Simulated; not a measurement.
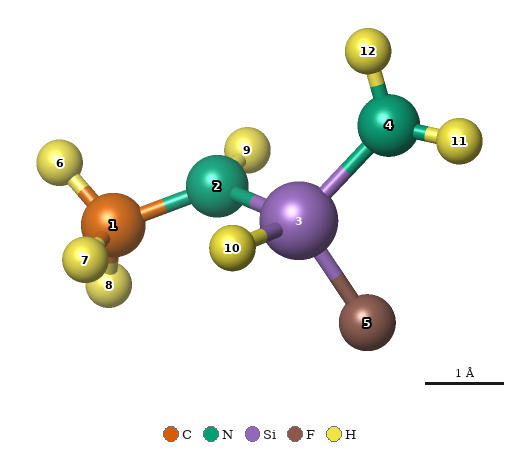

The structure as given in the input (ball-and-stick view, seen at a tilt; atoms are numbered from 1 in the order of the input).

## Molecular dynamics of CH7FN2Si

The run: molecular dynamics of CH7FN2Si. Method and program: RKS BLYP/6-31G*.

The geometry comes from this level: PBE0-D4/def2-TZVP. Figures and captions count atoms from 1; the log counts them from 0 in places.

The program's output
```
Functional definition: BLYP
  name "BLYP"
  cite "Becke, Phys. Rev. A 38, 3098 (1988) doi:10.1103/PhysRevA.38.3098"
  cite "Lee, Yang & Parr, Phys. Rev. B 37, 785 (1988) doi:10.1103/PhysRevB.37.785"
  parameter beta = 0.0042
  parameter a = 0.04918
  parameter b = 0.132
  parameter c = 0.2533
  parameter d = 0.349
  exchange = b88_x(beta = beta)
  correlation = lyp_c(a = a, b = b, c = c, d = d)
1173 factors; their error is unknown
mean field evaluation 1: about -14708.9707 eV, gradient 9.2e1 eV
mean field evaluation 2: about -14667.6901 eV, gradient 1.6e2 eV
mean field evaluation 4: about -14725.3673 eV, gradient 1.4e1 eV
mean field evaluation 8: about -14725.6963 eV, gradient 2.0e-1 eV
mean field evaluation 16: about -14725.6174 eV, gradient 2.0e-4 eV
mean field -14725.61736063 eV, -541.1564566213 hartree, gradient 1.1e-5 eV, S^2 0.000000; 0 other end points of the search recorded, 0 dependent functions left out
the calculation of the forces begins
reference -14725.61767820 eV, -541.1564682918 hartree; 25, 25 occupied and 68, 68 virtual orbitals, 1173 factors
md step     0: t =     0.00 fs  T =   700.0 K  F+E_penalty+E_count = -14725.61736063 eV  E_kin = 0.904820 eV  conserved = -14724.71254064 eV  (28 SCF iters)
these checks for a lower state are left out or cut short: starts, cluster_reference, orbital_swaps, neighbouring_geometries, increment
1173 factors; their error is unknown
mean field -14725.43879449 eV, -541.1498944368 hartree, gradient 2.4e-5 eV, S^2 0.000000; 0 other end points of the search recorded, 0 dependent functions left out
the calculation of the forces begins
reference -14725.43911286 eV, -541.1499061366 hartree; 25, 25 occupied and 68, 68 virtual orbitals, 1173 factors
md step     1: t =     1.00 fs  T =   575.1 K  F+E_penalty+E_count = -14725.43879449 eV  E_kin = 0.743359 eV  conserved = -14724.69543500 eV  (30 SCF iters)
[... from here on the SCF iterations and repeated set-up lines of each step are left out, up to the last step ...]
md step     2: t =     2.00 fs  T =   451.3 K  F+E_penalty+E_count = -14725.26530229 eV  E_kin = 0.583294 eV  conserved = -14724.68200861 eV  (30 SCF iters)
md step     3: t =     3.00 fs  T =   449.9 K  F+E_penalty+E_count = -14725.27800606 eV  E_kin = 0.581597 eV  conserved = -14724.69640866 eV  (30 SCF iters)
md step     4: t =     4.00 fs  T =   458.5 K  F+E_penalty+E_count = -14725.29550110 eV  E_kin = 0.592673 eV  conserved = -14724.70282790 eV  (30 SCF iters)
md step     5: t =     5.00 fs  T =   397.7 K  F+E_penalty+E_count = -14725.20958448 eV  E_kin = 0.514086 eV  conserved = -14724.69549878 eV  (31 SCF iters)
md step     6: t =     6.00 fs  T =   327.9 K  F+E_penalty+E_count = -14725.11327368 eV  E_kin = 0.423844 eV  conserved = -14724.68943003 eV  (31 SCF iters)
md step     7: t =     7.00 fs  T =   317.2 K  F+E_penalty+E_count = -14725.09957095 eV  E_kin = 0.409991 eV  conserved = -14724.68957968 eV  (31 SCF iters)
md step     8: t =     8.00 fs  T =   365.2 K  F+E_penalty+E_count = -14725.16746498 eV  E_kin = 0.472022 eV  conserved = -14724.69544308 eV  (31 SCF iters)
md step     9: t =     9.00 fs  T =   404.4 K  F+E_penalty+E_count = -14725.22607956 eV  E_kin = 0.522713 eV  conserved = -14724.70336687 eV  (30 SCF iters)
md step    10: t =    10.00 fs  T =   367.0 K  F+E_penalty+E_count = -14725.17306472 eV  E_kin = 0.474334 eV  conserved = -14724.69873030 eV  (31 SCF iters)
md step    11: t =    11.00 fs  T =   317.7 K  F+E_penalty+E_count = -14725.09450618 eV  E_kin = 0.410662 eV  conserved = -14724.68384402 eV  (30 SCF iters)
md step    12: t =    12.00 fs  T =   378.2 K  F+E_penalty+E_count = -14725.18210658 eV  E_kin = 0.488877 eV  conserved = -14724.69322923 eV  (30 SCF iters)
md step    13: t =    13.00 fs  T =   467.5 K  F+E_penalty+E_count = -14725.31118597 eV  E_kin = 0.604251 eV  conserved = -14724.70693538 eV  (31 SCF iters)
md step    14: t =    14.00 fs  T =   449.5 K  F+E_penalty+E_count = -14725.28159130 eV  E_kin = 0.580968 eV  conserved = -14724.70062345 eV  (31 SCF iters)
md step    15: t =    15.00 fs  T =   365.3 K  F+E_penalty+E_count = -14725.16205479 eV  E_kin = 0.472170 eV  conserved = -14724.68988446 eV  (31 SCF iters)
md step    16: t =    16.00 fs  T =   326.9 K  F+E_penalty+E_count = -14725.10951550 eV  E_kin = 0.422502 eV  conserved = -14724.68701330 eV  (32 SCF iters)
md step    17: t =    17.00 fs  T =   369.4 K  F+E_penalty+E_count = -14725.17072899 eV  E_kin = 0.477483 eV  conserved = -14724.69324608 eV  (32 SCF iters)
md step    18: t =    18.00 fs  T =   424.3 K  F+E_penalty+E_count = -14725.25192378 eV  E_kin = 0.548479 eV  conserved = -14724.70344472 eV  (30 SCF iters)
md step    19: t =    19.00 fs  T =   392.7 K  F+E_penalty+E_count = -14725.21123073 eV  E_kin = 0.507576 eV  conserved = -14724.70365518 eV  (31 SCF iters)
md step    20: t =    20.00 fs  T =   296.2 K  F+E_penalty+E_count = -14725.06962831 eV  E_kin = 0.382823 eV  conserved = -14724.68680494 eV  (32 SCF iters)
md step    21: t =    21.00 fs  T =   292.1 K  F+E_penalty+E_count = -14725.06283637 eV  E_kin = 0.377539 eV  conserved = -14724.68529710 eV  (32 SCF iters)
md step    22: t =    22.00 fs  T =   385.4 K  F+E_penalty+E_count = -14725.20358700 eV  E_kin = 0.498121 eV  conserved = -14724.70546596 eV  (32 SCF iters)
md step    23: t =    23.00 fs  T =   392.8 K  F+E_penalty+E_count = -14725.21512782 eV  E_kin = 0.507672 eV  conserved = -14724.70745627 eV  (31 SCF iters)
md step    24: t =    24.00 fs  T =   271.1 K  F+E_penalty+E_count = -14725.04425169 eV  E_kin = 0.350416 eV  conserved = -14724.69383548 eV  (32 SCF iters)
md step    25: t =    25.00 fs  T =   151.6 K  F+E_penalty+E_count = -14724.87953762 eV  E_kin = 0.195964 eV  conserved = -14724.68357338 eV  (33 SCF iters)
md step    26: t =    26.00 fs  T =   150.4 K  F+E_penalty+E_count = -14724.87832252 eV  E_kin = 0.194359 eV  conserved = -14724.68396317 eV  (33 SCF iters)
md step    27: t =    27.00 fs  T =   262.9 K  F+E_penalty+E_count = -14725.03441999 eV  E_kin = 0.339768 eV  conserved = -14724.69465215 eV  (32 SCF iters)
md step    28: t =    28.00 fs  T =   370.7 K  F+E_penalty+E_count = -14725.18583234 eV  E_kin = 0.479137 eV  conserved = -14724.70669498 eV  (32 SCF iters)
md step    29: t =    29.00 fs  T =   362.8 K  F+E_penalty+E_count = -14725.17036347 eV  E_kin = 0.469006 eV  conserved = -14724.70135792 eV  (32 SCF iters)
these checks for a lower state are left out or cut short: starts, cluster_reference, orbital_swaps, neighbouring_geometries, increment
1173 factors; their error is unknown
mean field -14725.08191637 eV, -541.1367794076 hartree, gradient 7.4e-6 eV, S^2 0.000000; 0 other end points of the search recorded, 0 dependent functions left out
the calculation of the forces begins
reference -14725.08223126 eV, -541.1367909798 hartree; 25, 25 occupied and 68, 68 virtual orbitals, 1173 factors
1173 factors; their error is unknown
mean field evaluation 256: about -14724.6466 eV, gradient 1.8e1 eV
mean field -14725.08191637 eV, -541.1367794076 hartree, gradient 2.8e-5 eV, S^2 0.000000; 1 other end points of the search recorded, 0 dependent functions left out
the calculation of the forces begins
reference -14725.08223126 eV, -541.1367909798 hartree; 25, 25 occupied and 68, 68 virtual orbitals, 1173 factors
md step    30: t =    30.00 fs  T =   307.5 K  F+E_penalty+E_count = -14725.08191637 eV  E_kin = 0.397526 eV  conserved = -14724.68439026 eV  (30 SCF iters)
```

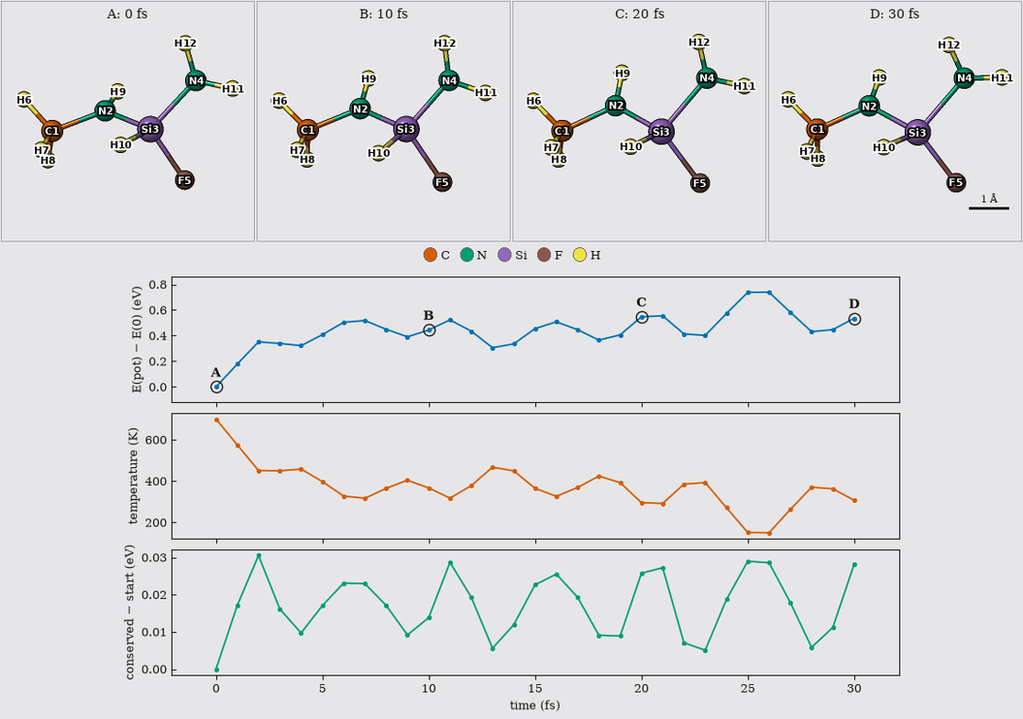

Frames of the molecular dynamics (ball-and-stick, seen at a tilt) above the curves, on which the letters mark them. The trajectory kept here has 31 frames over 30 fs. The temperature starts at 700 K, ranges from 150 to 700 K and averages 320 K over the second half. The potential energy ends 0.535 eV above its first value. The conserved quantity stays within 0.031 eV. After an unweighted best fit of the last frame on the first, the root-mean-square displacement is 0.19 Å, and H9 has moved furthest (0.38 Å).

```
Total energy: -14725.08223126 eV, -541.1367909798 hartree
Atom 0 at    -1.439633     1.252573     0.584623 Å, force     1.112304     0.888035    -0.822816 eV/Å
Atom 1 at    -0.102542     0.657722     0.437151 Å, force    -1.926579    -2.327538    -2.076772 eV/Å
Atom 2 at     0.266576    -0.706740    -0.630298 Å, force     1.743559    -0.060748     1.502979 eV/Å
Atom 3 at     1.948885    -1.119292    -0.069440 Å, force    -4.080301     1.746402    -0.374913 eV/Å
Atom 4 at     0.438634    -0.699476    -2.258470 Å, force    -0.218587     0.441851     0.188643 eV/Å
Atom 5 at    -1.573296     1.653880     1.584756 Å, force    -0.219096     0.132624     0.487439 eV/Å
Atom 6 at    -2.171865     0.511227     0.363517 Å, force    -0.958993    -1.000532     0.046690 eV/Å
Atom 7 at    -1.622210     2.060115    -0.163765 Å, force     0.071019     0.080714     0.320117 eV/Å
Atom 8 at     0.638104     1.131224     0.835065 Å, force     2.129451     1.637389     0.912249 eV/Å
Atom 9 at    -0.929335    -1.571896    -0.339173 Å, force     0.212387    -0.116769    -0.330404 eV/Å
Atom 10 at     2.718571    -1.455894    -0.539413 Å, force     1.930524    -1.081520    -1.877489 eV/Å
Atom 11 at     2.014115    -1.314309     0.887684 Å, force     0.204313    -0.339909     2.024278 eV/Å
Dipole moment:     0.076692     0.099689     0.409156 e Å
```

Trajectory as extended XYZ (Å, eV, eV/Å), 9 of the 31 frames kept, from step=0 to step=30
```
12
Properties=species:S:1:pos:R:3:forces:R:3 step=0 time_fs=0.0 energy=-14725.61736 temperature=700.0
C    -1.4304    1.1772    0.5321   -0.3093   0.1261   0.0913
N    -0.0910    0.6914    0.2821    0.0266  -0.0220   0.2401
Si    0.3102   -0.7191   -0.5624   -0.4268  -0.4990   0.2014
N     1.8792   -1.1809   -0.0983    0.3066   0.2184   0.0819
F     0.4154   -0.5892   -2.1588    0.0767   0.1012  -1.1111
H    -1.5397    1.5347    1.5606   -0.0805   0.1550   0.3562
H    -2.1447    0.3623    0.3945   -0.2147  -0.2543  -0.0445
H    -1.7228    1.9879   -0.1448   -0.1395   0.3081  -0.2148
H     0.6326    1.3783    0.4264    0.4512   0.4091   0.0730
H    -0.8150   -1.6613   -0.3481   -0.2224  -0.1131   0.0951
H     2.4596   -1.7216   -0.7171    0.3568  -0.3341  -0.3457
H     2.1235   -1.3150    0.8678    0.1754  -0.0955   0.5771
12
Properties=species:S:1:pos:R:3:forces:R:3 step=4 time_fs=4.0 energy=-14725.29550 temperature=458.5
C    -1.4127    1.1725    0.5430   -2.0385   0.3888  -0.3513
N    -0.0971    0.6919    0.2994    1.3484  -0.3681   0.3747
Si    0.3218   -0.7147   -0.5591   -1.2067   0.9264  -1.0907
N     1.8368   -1.1542   -0.0895    2.9996  -1.0212   0.7032
F     0.4131   -0.6137   -2.1842    0.3092   0.3005  -0.3539
H    -1.5189    1.5907    1.5914   -0.2153  -0.3832  -0.8053
H    -2.1932    0.3404    0.3373    1.0280   0.9486   0.6208
H    -1.6682    1.9633   -0.2158   -0.1729  -0.0035   0.6328
H     0.6728    1.2984    0.6087   -0.2630  -0.0532  -0.1538
H    -0.7574   -1.6280   -0.4832   -1.3502  -1.0087   0.5292
H     2.4419   -1.6426   -0.7506   -0.0536   0.0438  -0.1975
H     2.2013   -1.3394    0.8460   -0.3850   0.2299   0.0917
12
Properties=species:S:1:pos:R:3:forces:R:3 step=8 time_fs=8.0 energy=-14725.16747 temperature=365.2
C    -1.4165    1.1739    0.5492    0.2833   1.7480  -0.9592
N    -0.0913    0.6867    0.3210    2.0624   0.1980   0.9466
Si    0.3257   -0.7067   -0.5614   -3.4013  -0.4260  -1.5651
N     1.8243   -1.1364   -0.0746    4.4242  -1.8343   0.1927
F     0.4132   -0.6359   -2.2124    0.3674   0.3912   0.3989
H    -1.5303    1.6030    1.5362   -0.2632   0.1297   0.6539
H    -2.1296    0.4170    0.3590   -1.0751  -1.3233   0.0951
H    -1.6415    1.9500   -0.2083   -0.2832   0.3933   0.2197
H     0.7019    1.2403    0.7649   -1.2110  -0.7205  -0.8202
H    -0.8593   -1.7093   -0.5427    0.5028   0.5891   0.4953
H     2.4356   -1.5783   -0.8228   -0.7505   0.5692   1.1066
H     2.2294   -1.3351    0.8640   -0.6557   0.2855  -0.7642
12
Properties=species:S:1:pos:R:3:forces:R:3 step=11 time_fs=11.0 energy=-14725.09451 temperature=317.7
C    -1.4207    1.1871    0.5466   -0.0521   0.2889  -0.3843
N    -0.0737    0.6834    0.3426   -2.1268  -1.5741  -1.1842
Si    0.3174   -0.7016   -0.5686   -2.7127  -1.0033  -1.2111
N     1.8445   -1.1352   -0.0616   -0.7947   0.8480  -0.6550
F     0.4152   -0.6506   -2.2318    0.3326   0.4165   0.8208
H    -1.5634    1.6155    1.5355   -0.0225   0.0443   0.5813
H    -2.1473    0.3877    0.3952   -0.2699  -0.2935   0.0382
H    -1.6485    1.9731   -0.1754   -0.2854   0.4417  -0.3044
H     0.6267    1.1393    0.8190    2.1974   1.5088   1.2497
H    -0.9077   -1.7305   -0.5375    0.9692   0.9563   0.3946
H     2.3726   -1.4834   -0.7928    1.9246  -1.1623  -1.7211
H     2.1936   -1.3067    0.8222    0.8403  -0.4714   2.3755
12
Properties=species:S:1:pos:R:3:forces:R:3 step=15 time_fs=15.0 energy=-14725.16206 temperature=365.3
C    -1.4287    1.2077    0.5407   -1.0038  -0.3975   0.8419
N    -0.0630    0.6702    0.3660    0.3242   1.3559   1.2612
Si    0.2946   -0.6996   -0.5838    0.1010  -0.6207  -0.5840
N     1.8717   -1.1303   -0.0490    1.3218  -0.7603  -0.5073
F     0.4201   -0.6671   -2.2518    0.1855   0.4378   1.0324
H    -1.6044    1.6272    1.5825    0.3550  -0.4110  -0.7435
H    -2.1878    0.3357    0.4457    0.8757   1.2518  -0.1583
H    -1.6895    2.0436   -0.1601    0.0874  -0.5303   0.0967
H     0.6987    1.1261    0.9747   -1.3189  -0.7357  -1.4377
H    -0.8586   -1.6446   -0.4805   -0.0659   0.0475   0.2047
H     2.4681   -1.4615   -0.8718   -0.4393   0.2407   1.8926
H     2.2091   -1.3087    0.9447   -0.4228   0.1218  -1.8987
12
Properties=species:S:1:pos:R:3:forces:R:3 step=19 time_fs=19.0 energy=-14725.21123 temperature=392.7
C    -1.4456    1.2248    0.5436    1.5569   0.5680   0.3975
N    -0.0544    0.6671    0.3978   -2.0008  -0.0184  -0.9984
Si    0.2726   -0.7003   -0.6020    2.7104   0.5157   0.2147
N     1.9072   -1.1304   -0.0430   -1.6571   0.5395  -1.8206
F     0.4264   -0.6800   -2.2636   -0.0421   0.3957   1.0418
H    -1.5991    1.5933    1.5538    0.1330   0.3507   0.5865
H    -2.1354    0.4233    0.4696   -1.0670  -1.0847  -0.5503
H    -1.7207    2.0520   -0.1408    0.2310  -0.2076  -0.1611
H     0.6576    1.0582    0.9802    0.6779   0.6054   0.1825
H    -0.8295   -1.5602   -0.3900   -1.2898  -1.0707   0.0638
H     2.5521   -1.4367   -0.7557    0.4515  -0.3107  -0.0889
H     2.1924   -1.3078    0.8887    0.2961  -0.2830   1.1326
12
Properties=species:S:1:pos:R:3:forces:R:3 step=22 time_fs=22.0 energy=-14725.20359 temperature=385.4
C    -1.4489    1.2401    0.5501    1.1913  -0.8804   0.6002
N    -0.0598    0.6663    0.4169   -2.3081  -0.6223  -1.8043
Si    0.2645   -0.6997   -0.6152    1.8440  -0.3894   1.0821
N     1.9252   -1.1280   -0.0491   -2.1224   0.7059  -0.3165
F     0.4311   -0.6876   -2.2669   -0.1955   0.3731   0.9101
H    -1.5789    1.5911    1.5677   -0.0869   0.4024   0.5424
H    -2.1646    0.4263    0.4393   -0.3307  -0.3505  -0.2487
H    -1.7223    2.0341   -0.1393    0.1852   0.4519  -0.4694
H     0.6616    1.0461    0.9746    1.0681   0.9052   0.5311
H    -0.9147   -1.5855   -0.3173    0.1597  -0.0390  -0.4082
H     2.6468   -1.4405   -0.6471    0.8277  -0.5138  -1.2285
H     2.1909   -1.3257    0.8979   -0.2324  -0.0430   0.8095
12
Properties=species:S:1:pos:R:3:forces:R:3 step=26 time_fs=26.0 energy=-14724.87832 temperature=150.4
C    -1.4428    1.2512    0.5655   -0.5202  -0.8822   0.3750
N    -0.0834    0.6617    0.4289    0.9812   0.4114   0.0340
Si    0.2624   -0.7009   -0.6273    1.0448  -0.9480   1.7216
N     1.9354   -1.1212   -0.0603    1.0943  -0.8369   0.4115
F     0.4359   -0.6951   -2.2650   -0.2655   0.3816   0.5781
H    -1.5633    1.6293    1.6254   -0.1675  -0.1726  -0.9112
H    -2.2241    0.4093    0.3765    1.0095   1.0745   0.4114
H    -1.6954    2.0530   -0.1796    0.3449  -0.1748   0.4804
H     0.7351    1.1101    0.9843   -1.7365  -0.6339  -1.4451
H    -0.9987   -1.6190   -0.2777    1.1444   0.6338  -0.7124
H     2.7996   -1.4806   -0.6081   -2.1948   0.6925   0.5839
H     2.1489   -1.3448    0.9625   -0.7346   0.4544  -1.5273
12
Properties=species:S:1:pos:R:3:forces:R:3 step=30 time_fs=30.0 energy=-14725.08192 temperature=307.5
C    -1.4396    1.2526    0.5846    1.1123   0.8880  -0.8228
N    -0.1025    0.6577    0.4372   -1.9266  -2.3275  -2.0768
Si    0.2666   -0.7067   -0.6303    1.7436  -0.0607   1.5030
N     1.9489   -1.1193   -0.0694   -4.0803   1.7464  -0.3749
F     0.4386   -0.6995   -2.2585   -0.2186   0.4419   0.1886
H    -1.5733    1.6539    1.5848   -0.2191   0.1326   0.4874
H    -2.1719    0.5112    0.3635   -0.9590  -1.0005   0.0467
H    -1.6222    2.0601   -0.1638    0.0710   0.0807   0.3201
H     0.6381    1.1312    0.8351    2.1295   1.6374   0.9122
H    -0.9293   -1.5719   -0.3392    0.2124  -0.1168  -0.3304
H     2.7186   -1.4559   -0.5394    1.9305  -1.0815  -1.8775
H     2.0141   -1.3143    0.8877    0.2043  -0.3399   2.0243
```

The run was set up as follows.

Input file
```yaml
crystal:
  periodic: [false, false, false]
  atoms:
    - {symbol: C, position_ang: [-1.430410, 1.177156, 0.532099]}
    - {symbol: N, position_ang: [-0.090991, 0.691439, 0.282075]}
    - {symbol: Si, position_ang: [0.310229, -0.719099, -0.562366]}
    - {symbol: N, position_ang: [1.879226, -1.180872, -0.098267]}
    - {symbol: F, position_ang: [0.415385, -0.589161, -2.158829]}
    - {symbol: H, position_ang: [-1.539704, 1.534683, 1.560606]}
    - {symbol: H, position_ang: [-2.144698, 0.362302, 0.394453]}
    - {symbol: H, position_ang: [-1.722755, 1.987917, -0.144799]}
    - {symbol: H, position_ang: [0.632620, 1.378307, 0.426411]}
    - {symbol: H, position_ang: [-0.815017, -1.661344, -0.348114]}
    - {symbol: H, position_ang: [2.459600, -1.721558, -0.717057]}
    - {symbol: H, position_ang: [2.123517, -1.314968, 0.867789]}
basis:
  gaussian: {orbitals: "6-31G*"}
hamiltonian: {xc: {name: BLYP}}
md: {timestep: 1 fs, n_steps: 30, ensemble: nve, temperature: 700, initial_velocities: maxwell_boltzmann, seed: 854}
```

Command:
```bash
dft run in.yaml --threads 4 --pin off --events-out ev --progress --plain --max-ram 10444MiB
```

Key numbers

- outcome: finished
- mean temperature over the second half: 320 K
- trajectory: 30 steps, 30 fs
- ensemble: nve
- temperature in the input: 700 K
- time step: 1 fs
- potential energy (last step): −14725.0822 eV
- SCF solution under orbital rotations (last step): stable
- largest force (length of the vector) (last step): 4.454 eV/Å
- dipole moment (last step): 2.06 D
- hardware: 4 threads of Intel Xeon, 15 GiB of memory available, shared host
- wall time: 16 s (CPU time 57 s)
- peak memory: 0.49 GiB

Notes

So short a trajectory is not equilibrated.
